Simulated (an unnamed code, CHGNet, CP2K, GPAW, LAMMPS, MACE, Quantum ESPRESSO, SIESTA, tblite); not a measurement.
# Running glassy 85GeO2-7MgO-7K2O (mol %) (79 atoms) with CP2K

Aim: run glassy 85GeO2-7MgO-7K2O (mol %) (79 atoms) in CP2K and see how near its forces come to a plane-wave reference.

Method: the method is named at each step, in CP2K 2026.2.

**1. The starting structure**

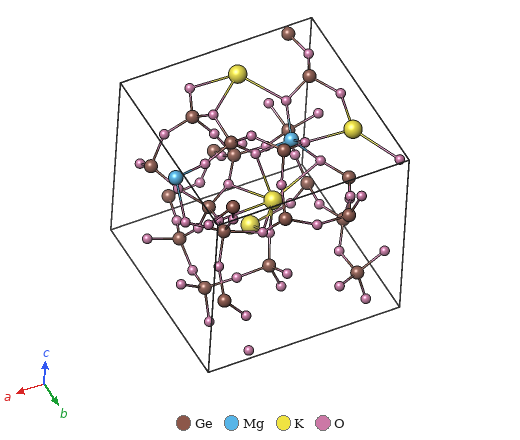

The starting structure, seen from a free direction (germanium brown, magnesium blue, potassium yellow, oxygen pink). Bonds to atoms that aren't drawn are left out. Some periodic images of atoms are drawn too.

The cell holds 79 atoms: 23 Ge, 2 Mg, 4 K and 50 O. Cell: a = 10.745 Å, b = 10.745 Å, c = 10.745 Å, α = 90.0°, β = 90.0°, γ = 90.0°. 79 atoms (23 Ge, 2 Mg, 4 K, 50 O) placed at random at 3.57 g/cm³, melted at 4000 K for 10 ps at fixed volume with the Morse and Coulomb pair potential with partial charges (Pedone, Malavasi, Menziani, Cormack and Segre, J. Phys. Chem. B 110, 11780 (2006)). Quenched from 4000 K to 300 K at 20 K/ps and fixed volume, held 10 ps at zero pressure.

The yardstick, on the same geometry:

- method: Kohn-Sham DFT, PBE, SSSP efficiency 1.3.0 pseudopotentials, plane waves (Quantum ESPRESSO 7.5); sssp-pbe-1.3.0-efficiency, cutoffs 60/480 Ry, Γ point
- r.m.s. force component: 1.183 eV/Å
- longest force: 4.892 eV/Å
- pressure: 4.448 GPa
- gap (highest filled to lowest empty level): 1.025 eV
- time: 4.2 min on 4 MPI ranks of Arm Neoverse V1, shared host
- CPU time: 17 min

**2. PBE, DZVP-MOLOPT-SR, 1200/50 Ry, OT DIIS**

Method: Kohn-Sham DFT, PBE, GTH-PBE pseudopotentials, Gaussian and plane waves, DZVP-MOLOPT-SR-GTH, orbital transformation.

File input.inp:

```
&GLOBAL
  PROJECT cell
  RUN_TYPE ENERGY_FORCE
  PRINT_LEVEL LOW
&END GLOBAL
&FORCE_EVAL
  METHOD QS
  STRESS_TENSOR ANALYTICAL
  &DFT
    BASIS_SET_FILE_NAME BASIS_MOLOPT
    POTENTIAL_FILE_NAME GTH_POTENTIALS
    &MGRID
      CUTOFF 1200
      REL_CUTOFF 50
      NGRIDS 5
    &END MGRID
    &QS
      EPS_DEFAULT 1.0E-12
    &END QS
    &SCF
      SCF_GUESS ATOMIC
      EPS_SCF 1.0E-06
      MAX_SCF 30
      &OT
        MINIMIZER DIIS
        PRECONDITIONER FULL_ALL
        ENERGY_GAP 0.001
      &END OT
      &OUTER_SCF
        EPS_SCF 1.0E-06
        MAX_SCF 8
      &END OUTER_SCF
      &PRINT
        &RESTART OFF
        &END RESTART
      &END PRINT
    &END SCF
    &XC
      &XC_FUNCTIONAL PBE
      &END XC_FUNCTIONAL
    &END XC
    &PRINT
      &MULLIKEN ON
      &END MULLIKEN
      &HIRSHFELD ON
        SHAPE_FUNCTION DENSITY
      &END HIRSHFELD
      &MO_CUBES
        NHOMO 1
        NLUMO 4
        WRITE_CUBE F
      &END MO_CUBES
    &END PRINT
  &END DFT
  &SUBSYS
    &CELL
      A 10.74457 0.00000 0.00000
      B 0.00000 10.74457 0.00000
      C 0.00000 0.00000 10.74457
    &END CELL
    &TOPOLOGY
      COORD_FILE_NAME structure.xyz
      COORD_FILE_FORMAT XYZ
    &END TOPOLOGY
    &KIND Ge
      BASIS_SET DZVP-MOLOPT-SR-GTH-q4
      POTENTIAL GTH-PBE-q4
    &END KIND
    &KIND Mg
      BASIS_SET DZVP-MOLOPT-SR-GTH-q10
      POTENTIAL GTH-PBE-q10
    &END KIND
    &KIND K
      BASIS_SET DZVP-MOLOPT-SR-GTH-q9
      POTENTIAL GTH-PBE-q9
    &END KIND
    &KIND O
      BASIS_SET DZVP-MOLOPT-SR-GTH-q6
      POTENTIAL GTH-PBE-q6
    &END KIND
  &END SUBSYS
  &PRINT
    &FORCES ON
    &END FORCES
    &STRESS_TENSOR ON
    &END STRESS_TENSOR
  &END PRINT
&END FORCE_EVAL
```

File structure.xyz:

```xyz
79

Ge 8.99675 6.76865 1.54990
Ge 1.76963 3.26345 10.42213
Ge 9.82924 10.28954 4.39539
Ge 2.09487 9.92766 2.66025
Ge 8.92498 3.77951 2.21951
Ge 1.32212 6.83376 3.23089
Ge 2.91328 10.15770 7.45028
Ge 5.50745 2.73600 5.79068
Ge 2.33308 2.47587 5.94390
Ge 5.20252 0.13882 3.44396
Ge 5.17953 7.15803 10.28986
Ge 8.01899 4.93380 5.24561
Ge 6.83892 4.69753 9.19563
Ge 7.45920 1.71698 8.46855
Ge 1.35371 7.17544 6.62209
Ge 1.66186 3.56623 2.83345
Ge 7.87663 0.57365 1.74567
Ge 5.93165 7.73835 2.75781
Ge 6.15922 9.46339 7.94819
Ge 8.78712 7.95335 6.74297
Ge 10.01276 2.34017 6.59835
Ge 9.12816 9.31382 9.98944
Ge 1.33104 0.08349 10.23603
Mg 10.26934 5.35961 8.79959
Mg 3.60835 5.06993 8.34993
K 5.28579 6.56762 6.11280
K 4.85246 1.42387 10.15083
K 1.49736 7.51024 10.53086
K 5.17276 4.23669 2.00085
O 6.38066 2.12334 7.14858
O 9.56836 9.04188 5.56569
O 9.06509 1.80143 7.98601
O 3.16095 3.51380 9.47811
O 0.65381 10.01329 3.69259
O 3.92069 3.11700 6.11688
O 8.81656 5.11119 1.14430
O 5.26742 7.90725 1.11239
O 3.70451 6.63252 9.69998
O 6.81711 0.12679 8.73405
O 8.27224 6.48198 5.88330
O 6.96893 2.94186 9.59103
O 2.34275 5.93014 7.08561
O 5.57525 5.01428 8.13471
O 8.27955 2.27323 1.78940
O 0.71946 4.68055 10.06433
O 5.51723 1.49102 4.53775
O 2.08241 8.70761 7.06574
O 1.17535 7.07616 4.89619
O 3.53292 0.00849 3.11163
O 10.54128 7.09367 7.34262
O 2.34780 3.21413 1.32029
O 9.22131 7.83859 0.21511
O 9.88844 1.00172 5.43546
O 1.04007 1.74589 10.25999
O 2.21080 8.16813 2.58482
O 8.75876 8.77316 8.40193
[... 19 atom lines left out ...]
O 1.84345 5.23185 2.99376
O 5.83860 8.28277 9.14621
O 6.30201 5.75082 10.48058
O 6.48284 4.07542 5.39861
```

Launch:

```bash
$ OMP_NUM_THREADS=1 cp2k.psmp -i input.inp > output.txt
```

Numbers of over 12 decimals in the logs are rounded to 6 here.

Log:

```text
CP2K| version string:                                       CP2K version 2026.2
 CP2K| Input file name                                                 input.inp
 GLOBAL| Basis set file name                                        BASIS_MOLOPT
 GLOBAL| Potential file name                                      GTH_POTENTIALS
 GLOBAL| Run type                                                   ENERGY_FORCE
 GLOBAL| Total number of message passing processes                             1
 GLOBAL| Number of threads for this process                                    1
 TOTAL NUMBERS AND MAXIMUM NUMBERS
  Total number of            - Atomic kinds:                                   4
                             - Atoms:                                         79
                             - Shell sets:                                    79
                             - Shells:                                       399
                             - Primitive Cartesian functions:                380
                             - Cartesian basis functions:                   1100
                             - Spherical basis functions:                   1023
  Maximum angular momentum of- Orbital basis functions:                        2
                             - Local part of the GTH pseudopotential:          2
                             - Non-local part of the GTH pseudopotential:      4
 SCF PARAMETERS         Density guess:                                    ATOMIC
                        max_scf:                                              30
                        eps_scf:                                        1.00E-06
                        Outer loop SCF in use
                        eps_scf                                         1.00E-06
                        max_scf                                                8
 Extrapolation method: initial_guess
 Number of electrons:                                                        448
[... lines left out ...]
  Step     Update method    Convergence         Total energy    Change
[... lines left out ...]
  Total energy:                                             -1132.220870
[... lines left out ...]
                                         using   7 DIIS vectors
                                         safer DIIS on
  Preconditioner : FULL_ALL            : diagonalization, state selective
  Precond_solver : DEFAULT
  stepsize       :    0.15000000                  energy_gap     :    0.00100000
  eps_taylor     :   0.10000E-15                  max_taylor     :             4
  ----------------------------------- OT ---------------------------------------
  Step     Update method    Convergence         Total energy    Change
[...]
6 OT DIIS     0.15E+00      -     0.00000124     -1132.2234823193 -1.61E-07
     7 OT DIIS     0.15E+00      -     0.00000064     -1132.2234823314 -1.21E-08
  *** SCF run converged in     7 steps ***
  Electronic density on regular grids:       -448.0000000029       -0.0000000029
  Core density on regular grids:              447.9999999996       -0.0000000004
  Total charge density on r-space grids:       -0.0000000033
  Total charge density g-space grids:          -0.0000000033
  Overlap energy of the core charge distribution:               2.74866e-05
  Self energy of the core charge distribution:              -2789.742922
  Core Hamiltonian energy:                                    785.180848
  Hartree energy:                                            1112.513659
  Exchange-correlation energy:                               -240.175094
  Total energy:                                             -1132.223482
  outer SCF iter =    2 RMS gradient =   0.64E-06 energy =      -1132.2234823314
  outer SCF loop converged in   2 iterations or   37 steps
 !-----------------------------------------------------------------------------!
                     Mulliken Population Analysis
 #  Atom  Element  Kind  Atomic population                           Net charge
       1     Ge       1          2.580748                              1.419252
       2     Ge       1          2.656334                              1.343666
       3     Ge       1          2.533597                              1.466403
[...]
78     O        4          6.758918                             -0.758918
      79     O        4          6.722820                             -0.722820
 # Total charge                            448.000000                 -0.000000
 !-----------------------------------------------------------------------------!
 !-----------------------------------------------------------------------------!
                           Hirshfeld Charges
  #Atom  Element  Kind  Ref Charge     Population                    Net charge
      1       Ge     1       4.000          3.400                         0.600
      2       Ge     1       4.000          3.471                         0.529
      3       Ge     1       4.000          3.369                         0.631
[...]
78       O      4       6.000          6.330                        -0.330
     79       O      4       6.000          6.303                        -0.303
  Total Charge                                                           -0.000
 !-----------------------------------------------------------------------------!
  Eigenvalues of the occupied subspace spin            1
      -2.65890401     -2.61215199     -1.43818653     -1.43394902
      -1.43195449     -1.38930093     -1.38813657     -1.38649103
      -1.01184680     -1.01136717     -0.99553452     -0.96044486
[...]
0.07379854      0.07654560      0.08358488      0.08423992
 Fermi Energy [eV] :    2.292285
  Using OT eigensolver for additional unoccupied orbitals spin            1
  Lowest Eigenvalues of the unoccupied subspace spin            1
 OT| Eigensolver reached convergence in 217 iterations
       0.11530839      0.16381162      0.17617978      0.18994801
 HOMO - LUMO gap [eV] :    0.845416
 ENERGY| Total FORCE_EVAL ( QS ) energy [hartree]          -1132.223482
 FORCES| Atomic forces [hartree/bohr]
 FORCES|   Atom     x               y               z               |f|
 FORCES|      1 -3.69516566E-02  2.38915399E-02  2.77209966E-02   5.20065790E-02
 FORCES|      2 -1.41374698E-02  7.95093957E-02 -3.94041503E-02   8.98571039E-02
 FORCES|      3  2.38518491E-03  2.42009241E-02  2.29406883E-02   3.34312580E-02
[...]
FORCES|     78  5.17722605E-03  3.16972460E-03  4.46507328E-02   4.50614998E-02
 FORCES|     79 -1.11231822E-02  3.74493100E-02 -2.14731164E-02   4.45788148E-02
 FORCES| Sum     2.68347785E-03 -2.60136078E-02 -8.72702100E-03
 FORCES| Total atomic force                                       2.75693623E-02
 STRESS| Analytical stress tensor [bar]
 STRESS|                        x                   y                   z
 STRESS|      x        5.67450189194E+04   6.27291272332E+03  -2.90377019224E+03
 STRESS|      y        6.27291272332E+03   3.99908333313E+04  -3.24029984607E+03
 STRESS|      z       -2.90377019224E+03  -3.24029984607E+03   6.35674059528E+04
 STRESS| 1/3 Trace                                             5.34344194012E+04
```

Banners, paths, timers and routine set-up lines are dropped from the logs unmarked, and long logs keep their key lines alone; longer cuts are marked.

Compared with the plane-wave run:

* r.m.s. force component: 1.21 eV/Å
* r.m.s. difference of force components: 129.7 meV/Å
* longest difference of force vectors: 1219 meV/Å
* force difference over r.m.s. force: 10.96 %
* slope of forces against the reference's: 1.018
* correlation of force components: 0.9944
* gap (highest filled to lowest empty level): 0.8454 eV
* gap difference: -0.18 eV
* pressure: 5.343 GPa
* pressure difference: 0.8951 GPa

Length of the force difference by element (eV/Å):

| element | atoms | mean | most |
| --- | --- | --- | --- |
| Ge | 23 | 0.14 | 0.30 |
| K | 4 | 0.035 | 0.053 |
| Mg | 2 | 1.0 | 1.2 |
| O | 50 | 0.15 | 0.33 |

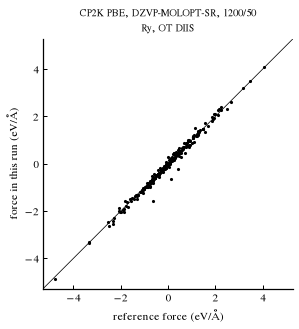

Force components against those of the reference; the line marks equality.

Local excerpt of 12 atoms (numbers count through the whole input) about O63, whose charge lies farthest from its element's mean; x, y, z are measured from there.

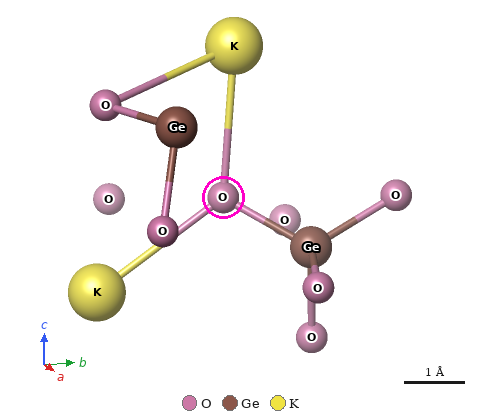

The atoms of the table, within 3.7 Å (arrows a, b, c point along x, y, z); some may hide others; the central atom is ringed.

| atom | x | y | z | distance (Å) | bonds | Hirshfeld charge (e) | Fx | Fy | Fz (eV/Å) |
| --- | --- | --- | --- | --- | --- | --- | --- | --- | --- |
| O63 | 0.00 | 0.00 | 0.00 | 0.00 | 3 | -0.47 | -0.11 | -0.18 | 0.41 |
| Ge18 | 0.67 | 1.35 | -0.78 | 1.70 | 4 | 0.52 | -0.74 | -2.55 | -1.31 |
| K26 | 0.03 | 0.18 | 2.57 | 2.58 | 6 | 0.30 | -0.31 | 0.39 | -0.20 |
| K29 | -0.09 | -2.15 | -1.54 | 2.65 | 3 | 0.39 | 0.12 | 0.54 | 0.03 |
| O68 | 2.33 | 1.08 | -1.18 | 2.83 | 2 | -0.34 | 2.26 | 0.03 | 0.19 |
| O37 | 0.01 | 1.52 | -2.43 | 2.87 | 2 | -0.34 | -0.98 | 1.15 | -0.19 |
| O62 | 0.47 | 2.86 | 0.00 | 2.90 | 2 | -0.31 | 0.18 | 0.95 | 1.97 |
| O79 | 1.22 | -2.31 | 1.86 | 3.21 | 3 | -0.30 | -0.57 | 1.93 | -1.10 |
| Ge12 | 2.76 | -1.45 | 1.70 | 3.55 | 4 | 0.65 | 1.35 | -3.33 | -0.11 |
| O67 | 3.11 | -1.77 | 0.01 | 3.58 | 2 | -0.30 | -1.94 | 1.91 | 2.30 |
| O76 | -3.42 | -1.16 | -0.55 | 3.65 | 2 | -0.30 | 2.12 | 1.45 | -0.05 |
| O55 | -3.05 | 1.78 | -0.96 | 3.66 | 3 | -0.30 | 1.38 | -0.18 | -1.19 |

Forces lie 11 % from the reference's.

The difference per atom is largest on Mg (1.0 eV/Å on average, against 0.15 on O). The forces add up to 1.4 eV/Å instead of zero, usually a sign of too coarse a grid.

**3. PBE, DZVP-MOLOPT-SR, 420/50 Ry, OT DIIS**

Method: Kohn-Sham DFT, PBE, GTH-PBE pseudopotentials, Gaussian and plane waves, DZVP-MOLOPT-SR-GTH, orbital transformation.

Changes to input.inp since step 2:

```diff
@@ -12,5 +12,4 @@
     &MGRID
-      CUTOFF 1200
+      CUTOFF 420
       REL_CUTOFF 50
-      NGRIDS 5
     &END MGRID
@@ -60,6 +59,29 @@
     &END CELL
-    &TOPOLOGY
-      COORD_FILE_NAME structure.xyz
-      COORD_FILE_FORMAT XYZ
-    &END TOPOLOGY
+    &COORD
+      Ge 8.99675 6.76865 1.54990
+      Ge 1.76963 3.26345 10.42213
+      Ge 9.82924 10.28954 4.39539
+      Ge 2.09487 9.92766 2.66025
+      Ge 8.92498 3.77951 2.21951
+      Ge 1.32212 6.83376 3.23089
+      Ge 2.91328 10.15770 7.45028
+      Ge 5.50745 2.73600 5.79068
+      Ge 2.33308 2.47587 5.94390
+      Ge 5.20252 0.13882 3.44396
+      Ge 5.17953 7.15803 10.28986
+      Ge 8.01899 4.93380 5.24561
+      Ge 6.83892 4.69753 9.19563
+      Ge 7.45920 1.71698 8.46855
+      Ge 1.35371 7.17544 6.62209
+      Ge 1.66186 3.56623 2.83345
+      Ge 7.87663 0.57365 1.74567
+      Ge 5.93165 7.73835 2.75781
+      Ge 6.15922 9.46339 7.94819
+      Ge 8.78712 7.95335 6.74297
+[... 55 atom lines left out ...]
+      O 1.84345 5.23185 2.99376
+      O 5.83860 8.28277 9.14621
+      O 6.30201 5.75082 10.48058
+      O 6.48284 4.07542 5.39861
+    &END COORD
     &KIND Ge
```

Launch:

```bash
$ OMP_NUM_THREADS=2 cp2k.psmp -i input.inp > output.txt
```

Log:

```text
CP2K| version string:                                       CP2K version 2026.2
 CP2K| Input file name                                                 input.inp
 GLOBAL| Basis set file name                                        BASIS_MOLOPT
 GLOBAL| Potential file name                                      GTH_POTENTIALS
[... lines left out ...]
  Total energy:                                             -1132.236115
[... lines left out ...]
  Step     Update method    Convergence         Total energy    Change
[... lines left out ...]
  *** SCF run converged in     7 steps ***
[... lines left out ...]
  Total energy:                                             -1132.238727
[... lines left out ...]
  outer SCF loop converged in   2 iterations or   37 steps
[... lines left out ...]
 Fermi Energy [eV] :    2.290204
[... lines left out ...]
 OT| Eigensolver reached convergence in 217 iterations
[... lines left out ...]
 ENERGY| Total FORCE_EVAL ( QS ) energy [hartree]          -1132.238727
[... lines left out ...]
 FORCES|      1 -3.68984762E-02  2.38613047E-02  2.76297257E-02   5.19062728E-02
 FORCES|      2 -1.41456839E-02  7.93685237E-02 -3.94676258E-02   8.97616645E-02
 FORCES|      3  2.39441550E-03  2.42318882E-02  2.29774678E-02   3.34795707E-02
[...]
FORCES|     78  2.39681366E-03  7.56274152E-04  4.76375891E-02   4.77038422E-02
 FORCES|     79 -1.20772899E-02  3.50685973E-02 -1.84581014E-02   4.14290834E-02
 FORCES| Sum    -1.15739662E-02 -9.70584035E-03 -2.79394223E-02
 FORCES| Total atomic force                                       3.17611610E-02
 STRESS| Analytical stress tensor [bar]
 STRESS|                        x                   y                   z
 STRESS|      x        5.73292064111E+04   6.25520341788E+03  -2.87349438793E+03
 STRESS|      y        6.25520341788E+03   4.16143043629E+04  -3.15924066663E+03
 STRESS|      z       -2.87349438793E+03  -3.15924066663E+03   6.37780293935E+04
 STRESS| 1/3 Trace                                             5.42405133892E+04
```

Numbers from this run, and their distance from the reference:

| Property | Result |
| --- | --- |
| r.m.s. force component | 1.236 eV/Å |
| r.m.s. difference of force components | 337.7 meV/Å |
| longest difference of force vectors | 3965 meV/Å |
| force difference over r.m.s. force | 28.56 % |
| slope of forces against the reference's | 1.005 |
| correlation of force components | 0.962 |
| gap (highest filled to lowest empty level) | 0.8455 eV |
| gap difference | -0.1799 eV |
| pressure | 5.424 GPa |
| pressure difference | 0.9758 GPa |
| energy less the same-level run's | -5.251 meV/atom |
| r.m.s. force difference from the same-level run | 358.4 meV/Å |

This is a coarse setting, run to see what it loses.

Against the first run (11 %), the force difference from the reference is 29 %: the grid matters here.

The difference per atom is largest on Mg (3.4 eV/Å on average, against 0.22 on O). The forces add up to 1.6 eV/Å instead of zero, usually a sign of too coarse a grid.

(Continued in part 2 of 2.)

[Also dropped from logs without a mark: logging warnings of Python, and SIESTA's first energy breakdown and zero terms.]

[Logs are printed without paths, hosts, clocks, repeated set-up lines and the standing remarks that a program may print on its own settings, such as how far it seeks lower states.]

[Hosts, paths, dates, database ids (printed as entryN), source tags and the programs' standing remarks are cut or masked in the printed files.]
